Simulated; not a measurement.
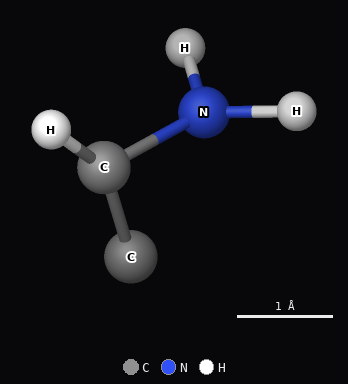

The input geometry (ball-and-stick view, seen at a tilt). Bond lengths as drawn: C–C 1.33 Å, C–H 1.10 Å, C–N 1.44 Å and H–N 1.03 Å.

C$_{2}$H$_{3}$N: geometry relaxation

C$_{2}$H$_{3}$N, computed with RKS PBE0-D4/def2-TZVP.

Figures and captions count atoms from 1; the log counts them from 0 in places.

The program's output:
```
Functional definition: PBE0
  name "PBE0"
  cite "Adamo & Barone, J. Chem. Phys. 110, 6158 (1999) doi:10.1063/1.478522"
  cite "Perdew, Burke & Ernzerhof, Phys. Rev. Lett. 77, 3865 (1996) doi:10.1103/PhysRevLett.77.3865"
  parent pbe
  parameter a = 0.25
  parameter kappa = 0.804
  parameter beta = 0.06672455060314922
  exchange = (1 - a)*pbe_x(kappa = kappa, mu = beta*pi^2/3) + a*exact_x
  correlation = pbe_c(beta = beta)
647 factors; their error is unknown
mean field evaluation 1: about -3600.9882 eV, gradient 4.5e1 eV
mean field evaluation 2: about -3599.5110 eV, gradient 5.3e1 eV
mean field evaluation 4: about -3605.5160 eV, gradient 3.2e0 eV
mean field evaluation 8: about -3605.5397 eV, gradient 4.4e-1 eV
mean field evaluation 16: about -3605.5400 eV, gradient 1.5e-5 eV
mean field -3605.54001207 eV, -132.5011515206 hartree, gradient 1.5e-5 eV, S^2 0.000000; 0 other end points of the search recorded, 0 dependent functions left out
the calculation of the forces begins
reference -3605.54003584 eV, -132.5011523942 hartree; 11, 11 occupied and 100, 100 virtual orbitals, 647 factors
relax step   1: F+E_penalty+E_count = -3605.59715940 eV  Δ(F+E_penalty+E_count) = +0.000e0 eV  max|allowed force component| = 1.112e0 eV/Å  Δτ_max = 0.0000 Å  (28 SCF iters, accepted)
these checks for a lower state are left out or cut short: starts, cluster_reference, orbital_swaps, neighbouring_geometries, increment
647 factors; their error is unknown
mean field -3605.57754272 eV, -132.5025307468 hartree, gradient 1.8e-5 eV, S^2 0.000000; 0 other end points of the search recorded, 0 dependent functions left out
the calculation of the forces begins
reference -3605.57756647 eV, -132.5025316195 hartree; 11, 11 occupied and 100, 100 virtual orbitals, 647 factors
relax step   2: F+E_penalty+E_count = -3605.63471330 eV  Δ(F+E_penalty+E_count) = -3.755e-2 eV  max|allowed force component| = 3.153e-1 eV/Å  Δτ_max = 0.0212 Å  (33 SCF iters, accepted)
these checks for a lower state are left out or cut short: starts, cluster_reference, orbital_swaps, neighbouring_geometries, increment
647 factors; their error is unknown
mean field evaluation 32: about -3605.5812 eV, gradient 1.8e-5 eV
mean field -3605.58120157 eV, -132.5026652070 hartree, gradient 1.8e-5 eV, S^2 0.000000; 0 other end points of the search recorded, 0 dependent functions left out
the calculation of the forces begins
reference -3605.58122530 eV, -132.5026660789 hartree; 11, 11 occupied and 100, 100 virtual orbitals, 647 factors
relax step   3: F+E_penalty+E_count = -3605.63838164 eV  Δ(F+E_penalty+E_count) = -3.668e-3 eV  max|allowed force component| = 3.030e-2 eV/Å  Δτ_max = 0.0075 Å  (34 SCF iters, accepted)
these checks for a lower state are left out or cut short: starts, cluster_reference, orbital_swaps, neighbouring_geometries, increment
647 factors; their error is unknown
mean field -3605.58125390 eV, -132.5026671301 hartree, gradient 1.8e-5 eV, S^2 0.000000; 0 other end points of the search recorded, 0 dependent functions left out
the calculation of the forces begins
reference -3605.58127763 eV, -132.5026680023 hartree; 11, 11 occupied and 100, 100 virtual orbitals, 647 factors
relax step   4: F+E_penalty+E_count = -3605.63843470 eV  Δ(F+E_penalty+E_count) = -5.306e-5 eV  max|allowed force component| = 6.274e-2 eV/Å  Δτ_max = 0.0038 Å  (33 SCF iters, accepted)
these checks for a lower state are left out or cut short: starts, cluster_reference, orbital_swaps, neighbouring_geometries, increment
647 factors; their error is unknown
mean field -3605.58136896 eV, -132.5026713586 hartree, gradient 1.8e-5 eV, S^2 0.000000; 0 other end points of the search recorded, 0 dependent functions left out
the calculation of the forces begins
reference -3605.58139269 eV, -132.5026722304 hartree; 11, 11 occupied and 100, 100 virtual orbitals, 647 factors
relax step   5: F+E_penalty+E_count = -3605.63855311 eV  Δ(F+E_penalty+E_count) = -1.184e-4 eV  max|allowed force component| = 4.425e-2 eV/Å  Δτ_max = 0.0023 Å  (34 SCF iters, accepted)
these checks for a lower state are left out or cut short: starts, cluster_reference, orbital_swaps, neighbouring_geometries, increment
647 factors; their error is unknown
mean field -3605.58139369 eV, -132.5026722674 hartree, gradient 1.8e-5 eV, S^2 0.000000; 0 other end points of the search recorded, 0 dependent functions left out
the calculation of the forces begins
reference -3605.58141742 eV, -132.5026731393 hartree; 11, 11 occupied and 100, 100 virtual orbitals, 647 factors
relax step   6: F+E_penalty+E_count = -3605.63857433 eV  Δ(F+E_penalty+E_count) = -2.123e-5 eV  max|allowed force component| = 1.959e-2 eV/Å  Δτ_max = 0.0019 Å  (35 SCF iters, accepted)
these checks for a lower state are left out or cut short: starts, cluster_reference, orbital_swaps, neighbouring_geometries, increment
647 factors; their error is unknown
mean field evaluation 64: about -3605.5814 eV, gradient 1.8e-5 eV
mean field -3605.58141081 eV, -132.5026728965 hartree, gradient 1.8e-5 eV, S^2 0.000000; 0 other end points of the search recorded, 0 dependent functions left out
the calculation of the forces begins
reference -3605.58143454 eV, -132.5026737684 hartree; 11, 11 occupied and 100, 100 virtual orbitals, 647 factors
relax step   7: F+E_penalty+E_count = -3605.63859201 eV  Δ(F+E_penalty+E_count) = -1.767e-5 eV  max|allowed force component| = 6.967e-3 eV/Å  Δτ_max = 0.0012 Å  (34 SCF iters, accepted)
these checks for a lower state are left out or cut short: starts, cluster_reference, orbital_swaps, neighbouring_geometries, increment
647 factors; their error is unknown
mean field -3605.58141242 eV, -132.5026729555 hartree, gradient 1.8e-5 eV, S^2 0.000000; 0 other end points of the search recorded, 0 dependent functions left out
the calculation of the forces begins
reference -3605.58143615 eV, -132.5026738275 hartree; 11, 11 occupied and 100, 100 virtual orbitals, 647 factors
relax step   8: F+E_penalty+E_count = -3605.63859327 eV  Δ(F+E_penalty+E_count) = -1.265e-6 eV  max|allowed force component| = 6.543e-4 eV/Å  Δτ_max = 0.0003 Å  (35 SCF iters, accepted)
647 factors; their error is unknown
mean field evaluation 96: about -3605.5814 eV, gradient 1.8e-5 eV
```

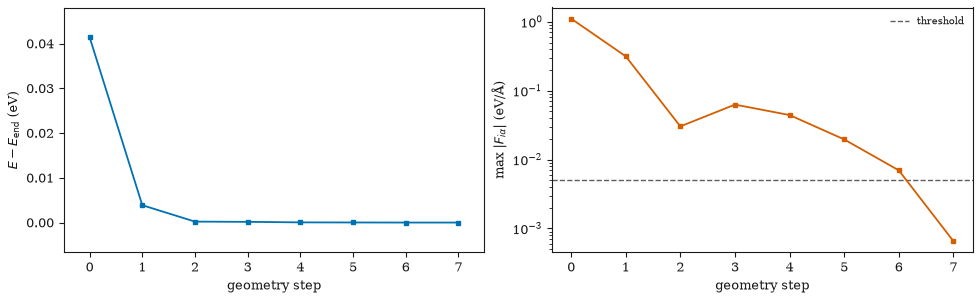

Progress of the relaxation, step by step (the first geometry is step 0 here and step 1 in the log).

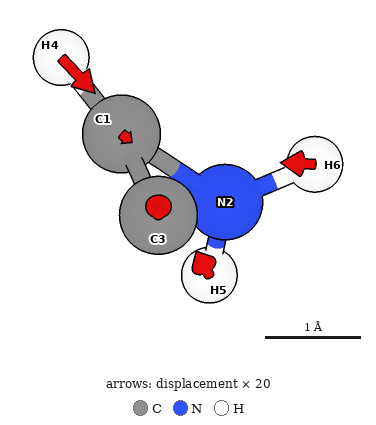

The starting structure with the displacements as red arrows, magnified 20 times (ball-and-stick view, seen at a tilt). The two geometries are laid on each other by the best rigid fit. After 7 geometry steps the energy has fallen by 0.041 eV. Largest force component: 1.1 eV/Å at the start, 0.00065 eV/Å at the end. H4 moves most after the best rigid fit: 0.027 Å. By element the largest moves are H 0.027 Å, C 0.022 Å, N 0.003 Å. Among the contacts that change: C1–C3 1.328 → 1.304 Å, C1–H4 1.095 → 1.075 Å, N2–H5 1.027 → 1.009 Å, C1–N2 1.441 → 1.436 Å. (Atoms are counted from 1 in the order of the input.)

```
mean field -3605.58141242 eV, -132.5026729555 hartree, gradient 1.8e-5 eV, S^2 0.000000; 1 other end points of the search recorded, 0 dependent functions left out
the calculation of the forces begins
reference -3605.58143615 eV, -132.5026738275 hartree; 11, 11 occupied and 100, 100 virtual orbitals, 647 factors
Total energy: -3605.63861700 eV, -132.5047751850 hartree
Atom 0 at    -0.525816    -0.603240    -0.251259 Å, force     0.000191    -0.000654     0.000088 eV/Å
Atom 1 at     0.348095     0.456692     0.166572 Å, force     0.000162     0.000486     0.000079 eV/Å
Atom 2 at     0.510936    -1.224783     0.236762 Å, force    -0.000517     0.000147    -0.000244 eV/Å
Atom 3 at    -1.497461    -0.568654    -0.710873 Å, force     0.000128     0.000022     0.000061 eV/Å
Atom 4 at     0.929791     0.943250    -0.498287 Å, force     0.000244     0.000001    -0.000467 eV/Å
Atom 5 at     0.201359     0.936968     1.041189 Å, force    -0.000207    -0.000003     0.000485 eV/Å
Dipole moment:    -0.278112     0.787185    -0.128382 e Å
```

Trajectory as extended XYZ (Å, eV, eV/Å), 8 frames, from step=1 to step=8:
```
6
Properties=species:S:1:pos:R:3:forces:R:3 step=1 energy=-3605.59716
C    -0.5318   -0.6076   -0.2541    0.6502  -0.4459   0.3059
N     0.3479    0.4538    0.1665    0.2678   0.5221   0.1289
C     0.5236   -1.2424    0.2427   -1.1118   0.7813  -0.5229
H    -1.5213   -0.5741   -0.7222    0.6189  -0.0052   0.2928
H     0.9423    0.9584   -0.5023   -0.4660  -0.4283   0.4332
H     0.2062    0.9520    1.0535    0.0408  -0.4239  -0.6378
6
Properties=species:S:1:pos:R:3:forces:R:3 step=2 energy=-3605.63471
C    -0.5265   -0.6053   -0.2516    0.1929  -0.1226   0.0908
N     0.3487    0.4544    0.1669    0.1007   0.1866   0.0484
C     0.5129   -1.2358    0.2377   -0.3153   0.2623  -0.1481
H    -1.5026   -0.5691   -0.7133    0.1612  -0.0076   0.0762
H     0.9314    0.9511   -0.4975   -0.1310  -0.1599   0.0959
H     0.2029    0.9449    1.0420   -0.0084  -0.1588  -0.1632
6
Properties=species:S:1:pos:R:3:forces:R:3 step=3 energy=-3605.63838
C    -0.5248   -0.6033   -0.2508   -0.0303   0.0013  -0.0143
N     0.3480    0.4561    0.1665    0.0289   0.0260   0.0138
C     0.5094   -1.2295    0.2360    0.0257   0.0185   0.0122
H    -1.4962   -0.5685   -0.7103   -0.0107  -0.0006  -0.0051
H     0.9287    0.9458   -0.4967    0.0048  -0.0224  -0.0278
H     0.2019    0.9396    1.0394   -0.0184  -0.0226   0.0212
6
Properties=species:S:1:pos:R:3:forces:R:3 step=4 energy=-3605.63843
C    -0.5258   -0.6056   -0.2513   -0.0070   0.0627  -0.0031
N     0.3481    0.4554    0.1666    0.0039   0.0094   0.0019
C     0.5110   -1.2261    0.2368    0.0258  -0.0105   0.0121
H    -1.4972   -0.5670   -0.7107   -0.0075  -0.0167  -0.0036
H     0.9289    0.9449   -0.4969    0.0015  -0.0224  -0.0229
H     0.2019    0.9386    1.0396   -0.0166  -0.0226   0.0155
6
Properties=species:S:1:pos:R:3:forces:R:3 step=5 energy=-3605.63855
C    -0.5256   -0.6034   -0.2512   -0.0204  -0.0199  -0.0097
N     0.3477    0.4556    0.1664    0.0297   0.0442   0.0142
C     0.5116   -1.2243    0.2371   -0.0059  -0.0074  -0.0028
H    -1.4972   -0.5675   -0.7108    0.0011  -0.0076   0.0005
H     0.9293    0.9430   -0.4982   -0.0022  -0.0047  -0.0012
H     0.2012    0.9368    1.0407   -0.0023  -0.0047  -0.0010
6
Properties=species:S:1:pos:R:3:forces:R:3 step=6 energy=-3605.63857
C    -0.5260   -0.6028   -0.2513    0.0097  -0.0038   0.0046
N     0.3493    0.4562    0.1672   -0.0196  -0.0032  -0.0093
C     0.5106   -1.2247    0.2366    0.0001  -0.0019   0.0001
H    -1.4977   -0.5691   -0.7110    0.0025   0.0070   0.0012
H     0.9295    0.9435   -0.4984    0.0048   0.0010  -0.0008
H     0.2011    0.9372    1.0410    0.0024   0.0010   0.0043
6
Properties=species:S:1:pos:R:3:forces:R:3 step=7 energy=-3605.63859
C    -0.5259   -0.6032   -0.2513    0.0004  -0.0024   0.0002
N     0.3483    0.4564    0.1667    0.0003   0.0070   0.0002
C     0.5109   -1.2247    0.2367    0.0009  -0.0022   0.0004
H    -1.4975   -0.5687   -0.7109   -0.0011   0.0011  -0.0005
H     0.9297    0.9433   -0.4983   -0.0003  -0.0017   0.0000
H     0.2013    0.9370    1.0411   -0.0002  -0.0017  -0.0002
6
Properties=species:S:1:pos:R:3:forces:R:3 step=8 energy=-3605.63859
C    -0.5258   -0.6032   -0.2513    0.0002  -0.0007   0.0001
N     0.3481    0.4567    0.1666    0.0002   0.0005   0.0001
C     0.5109   -1.2248    0.2368   -0.0005   0.0001  -0.0002
H    -1.4975   -0.5687   -0.7109    0.0001   0.0000   0.0001
H     0.9298    0.9433   -0.4983    0.0002   0.0000  -0.0005
H     0.2014    0.9370    1.0412   -0.0002   0.0000   0.0005
```

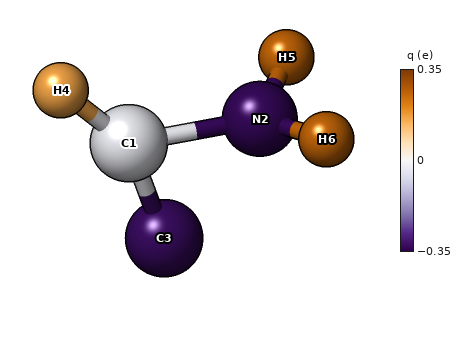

Mulliken charges, as the colour of each atom (ball-and-stick view, seen at a tilt; atoms are numbered from 1 in the order of the input). By element: C −0.32 to −0.02, N −0.33 and H +0.16 to +0.25 e.

This output came from the following input.

The input:
```yaml
crystal:
  periodic: [false, false, false]
  atoms:
    - {symbol: C, position_ang: [-0.531758, -0.607589, -0.254089]}
    - {symbol: N, position_ang: [0.347943, 0.453847, 0.166489]}
    - {symbol: C, position_ang: [0.523560, -1.242368, 0.242664]}
    - {symbol: H, position_ang: [-1.521286, -0.574073, -0.722168]}
    - {symbol: H, position_ang: [0.942283, 0.958382, -0.502260]}
    - {symbol: H, position_ang: [0.206161, 0.952034, 1.053468]}
basis:
  gaussian: {orbitals: def2-TZVP}
hamiltonian: {xc: pbe0, dispersion: d4}
relax: {f_tol: 0.005, max_steps: 200}
```

Launch command:
```bash
dft run in.yaml --threads 2 --pin off --events-out ev --progress --plain --max-ram 4352MiB
```

Results in brief:

- outcome: converged
- total energy: −3605.6386 eV
- mean-field energy: −3605.5814 eV
- dispersion energy: −0.0572 eV
- SCF solution under orbital rotations: stable
- largest force (length of the vector) at the end: 0.001 eV/Å
- dipole moment: 4.06 D
- hardware: 2 threads of Arm Neoverse V2, 23 GiB of memory available, shared host
- wall time: 8.5 s (CPU time 15 s)
- peak memory: 0.16 GiB
